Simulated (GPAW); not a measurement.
# ZnSe (Stilleite): changed settings of a GW run in GPAW, part 2 of 2

What do changed inputs do to GW on ZnSe (Stilleite)?

GPAW 26.7.0; LDA and many-body steps on it, plane waves. Known limits of the many-body steps: not at the basis limit; no spin-orbit coupling; coarse k mesh.

So far. Step 3 (Fit frequency of the plasmon pole): Against G0W0 in GPAW (4×4×4 mesh, 144 bands, screening to 125 eV, Godby-Needs plasmon pole), the gap moves by −0.005 eV. Step 5 (Wider window of levels): Against G0W0 in GPAW (4×4×4 mesh, 144 bands, screening to 125 eV, Godby-Needs plasmon pole), the gap moves by +0.000 eV.

## Step 7: Response cutoff of 2 eV

Level of this step: G0W0 on LDA, plane waves, PAW (GPAW).

run.py

```python
import json
import numpy as np
from gpaw.mpi import world
from gpaw.response.g0w0 import G0W0

gw = G0W0('full.gpw',
    filename='gw',
    kpts=[0],
    bands=(7, 11),
    ecut=2,
    nbands=29,
    integrate_gamma='WS',
    ppa=True)
gw.calculate()
res = {mode: {k: v for k, v in r.items() if k != 'sigma_eskwn'}
       for mode, r in gw.all_results.items()}

if world.rank == 0:
    with open('result.json', 'w') as f:
        json.dump(res, f, default=lambda x: x.tolist())
```

Command:

```bash
$ mpirun -n 4 gpaw python run.py
```

Numbers of over 12 decimals in the logs are rounded to 6 here.

Log:

```text
Using integrator: PointIntegrator
FrequencyGridDescriptor(from 0.000+0.000j to 0.000+27.211j eV, 2 points)
Nonperiodic BCs:  [False False False]
Using integrator: PointIntegrator
FrequencyGridDescriptor(from 0.000+0.000j to 0.000+27.211j eV, 2 points)
Nonperiodic BCs:  [False False False]
  ___  _ _ _
 |   || | | |
 | | || | | |
 |__ ||_____|
 |___|

BZ k-points: Symmetries present (total): 24

  [... matrices ...]
64 k-points: 4 x 4 x 4 Monkhorst-Pack grid + [1/8,1/8,1/8]
8 k-points in the irreducible part of the Brillouin zone
       k-points in crystal coordinates                weights
   0:     0.00000000    0.00000000    0.00000000          1/64
   1:     0.25000000    0.25000000    0.00000000          6/64
   2:     0.25000000    0.25000000    0.25000000          8/64
[...]
6:     0.50000000    0.50000000    0.25000000         24/64
   7:     0.50000000    0.50000000    0.50000000          4/64

Distributing spins, k-points and bands (1 x 1 x 4) over 4 processes
Number of blocks: 1

Quasi particle states:
k-points (IBZ indices): [0]
Band range: (7, 11)
  [... matrices ...]
Computational parameters:
Plane wave cut-off: 2 eV
Number of bands: 29
Coulomb cutoff: None
Broadening: 0.1 eV

fxc modes: GW
Kernel: RPA
Using Godby-Needs plasmon-pole approximation:
  Fitting energy: i*E0, E0 = 1.000 Hartree
Summing all q:

Calculating screened Coulomb potential
No Coulomb truncation
FrequencyGridDescriptor(from 0.000+0.000j to 0.000+27.211j eV, 2 points)
Removing empty qpoint cache files...

Calculating chi0 body with:
    Ground state adapter containing:
    Number of spins: 1
    Number of kpoints: 64
    Number of irreducible kpoints: 8
    Number of completely occupied states: 9
    Number of partially occupied states: 9
    Occupied states memory: 1.8984375 M / cpu

    Linear response parametrization:
    q_c: [0.0, 0.0, 0.0]
    Number of frequency points: 2
    Planewave cutoff: 2.0
    Number of bands: 29
    Number of planewaves: 1
    Broadening (eta): 1e-06
    comm.size: 4
    kncomm.size: 4
    blockcomm.size: 1

    Memory estimate of potentially large arrays:
        chi0_wGG: 3.0517578125e-05 M / cpu
Integrating chi0 body.

Symmetries of q_c:
    Direct symmetries (Uq -> q): 24
    Indirect symmetries (TUq -> q): 24
In total 48 allowed symmetries.

  [... matrices ...]
8 groups of equivalent kpoints. 87.5% reduction.

Integral kind: response function
Integrating chi0 head and wings.

Symmetries of q_c:
    Direct symmetries (Uq -> q): 24
    Indirect symmetries (TUq -> q): 24
In total 48 allowed symmetries.

  [... matrices ...]
8 groups of equivalent kpoints. 87.5% reduction.

Integral kind: response function wings

Calculating chi0 body with:
    Ground state adapter containing:
    Number of spins: 1
    Number of kpoints: 64
    Number of irreducible kpoints: 8
    Number of completely occupied states: 9
    Number of partially occupied states: 9
    Occupied states memory: 1.8984375 M / cpu

    Linear response parametrization:
    q_c: [0.25, 0.25, 0.0]
    Number of frequency points: 2
    Planewave cutoff: 2.0
    Number of bands: 29
    Number of planewaves: 1
    Broadening (eta): 1e-06
    comm.size: 4
    kncomm.size: 4
    blockcomm.size: 1

    Memory estimate of potentially large arrays:
        chi0_wGG: 3.0517578125e-05 M / cpu
Integrating chi0 body.

Symmetries of q_c:
    Direct symmetries (Uq -> q): 4
    Indirect symmetries (TUq -> q): 4
In total 8 allowed symmetries.

  [... matrices ...]
18 groups of equivalent kpoints. 71.875% reduction.

Integral kind: response function

[... 2 further calls ...]

--- the script ended with ---
ValueError: zero-size array to reduction operation maximum which has no identity
```

Elapsed: 14 s, on 4 MPI ranks of Arm Neoverse V1, shared host; peak memory 1 GiB.

The run stopped with an error after 14 s.

The program's words: ValueError: zero-size array to reduction operation maximum which has no identity

The fault put into this input: response cutoff of 2 eV.

## Step 8: Unknown kernel

This step: G0W0 with a vertex from the B3LYP kernel on LDA, plane waves, PAW.

Edit run.py of step 7 so:

```diff
@@ -9,6 +9,7 @@
     bands=(7, 11),
-    ecut=2,
-    nbands=29,
+    ecut=125,
+    nbands=144,
     integrate_gamma='WS',
-    ppa=True)
+    ppa=True,
+    xc='B3LYP')
 gw.calculate()
```

Command:

```bash
$ mpirun -n 4 gpaw python run.py
```

Log:

```text
Using integrator: PointIntegrator
FrequencyGridDescriptor(from 0.000+0.000j to 0.000+27.211j eV, 2 points)
Nonperiodic BCs:  [False False False]
Using integrator: PointIntegrator
FrequencyGridDescriptor(from 0.000+0.000j to 0.000+27.211j eV, 2 points)
Nonperiodic BCs:  [False False False]

--- the script ended with ---
AttributeError: 'XCFlags' object has no attribute 'xc'
```

The job ended after 12 s (4 MPI ranks; peak memory 0.55 GiB).

The run stopped with an error after 12 s.

The program's words: AttributeError: 'XCFlags' object has no attribute 'xc'

The fault put into this input: unknown kernel.

## Step 9: The runs together

Times are wall times on 4 MPI ranks of Arm Neoverse V1, shared host, good to a factor of about two.

| run | mesh | bands | screening cutoff (eV) | DFT gap (eV) | gap on the mesh (eV) | direct (eV) | time |
| --- | --- | --- | --- | --- | --- | --- | --- |
| base | 4×4×4 | 144 | 125 | 1.045 | 2.331 | 2.331 | 30 s |
| fit frequency of the plasmon pole | 4×4×4 | 144 | 125 | 1.045 | 2.326 | 2.326 | 29 s |
| low response cutoff | 4×4×4 | 144 | 20 | 1.045 | 2.407 | 2.407 | 23 s |
| wider window of levels | 4×4×4 | 144 | 125 | 1.045 | 2.331 | 2.331 | 41 s |
| fewer bands | 4×4×4 | 13 | 125 | 1.045 | 2.787 | 2.787 | 6.7 s |

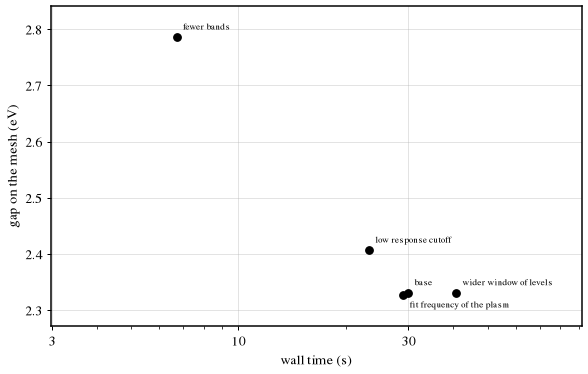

Result against wall time.

## Step 10: Results

```
base                              : 2.331 eV
fit frequency of the plasmon pole : 2.326 eV
low response cutoff               : 2.407 eV
wider window of levels            : 2.331 eV
fewer bands                       : 2.787 eV
known limits                      : not at the basis limit; no spin-orbit coupling; coarse k mesh
```

**Reading.** Fit frequency of the plasmon pole: −0.005 eV against base (keys changed: E0). Low response cutoff: +0.076 eV against base (keys changed: ecut_chi). Wider window of levels: no change against base (keys changed: bands). Fewer bands: +0.455 eV against base (keys changed: nbands). Bands and cutoff are finite, so the gap is not at the basis limit. The miss can reach some tenths of an eV and take either sign; the mesh is an error of its own. These stock PAW sets were not made for GW; the filled d or f shell of Se lies in the frozen core, which bears on start and correction. In the G0W0 runs levels were corrected at 1 k point alone, so a gap called «on the mesh» is the least over those, and an edge elsewhere would be missed. The 4×4×4 mesh is coarse for this cell, which bears on the long-range parts of exchange and screening. The many-body steps are scalar-relativistic: spin-orbit coupling is not in them.

[Paths, hosts, dates, memory and timing lines, banners, echoed tables and standing remarks are left out of the program output.]

[Logs are printed without paths, hosts, clocks, repeated set-up lines and the standing remarks that a program may print on its own settings, such as how far it seeks lower states.]

[Runs of the session that timed out or met a known fault of the program may be left out.]

[Hosts, paths, dates, database ids (printed as entryN), source tags and the programs' standing remarks are cut or masked in the printed files.]
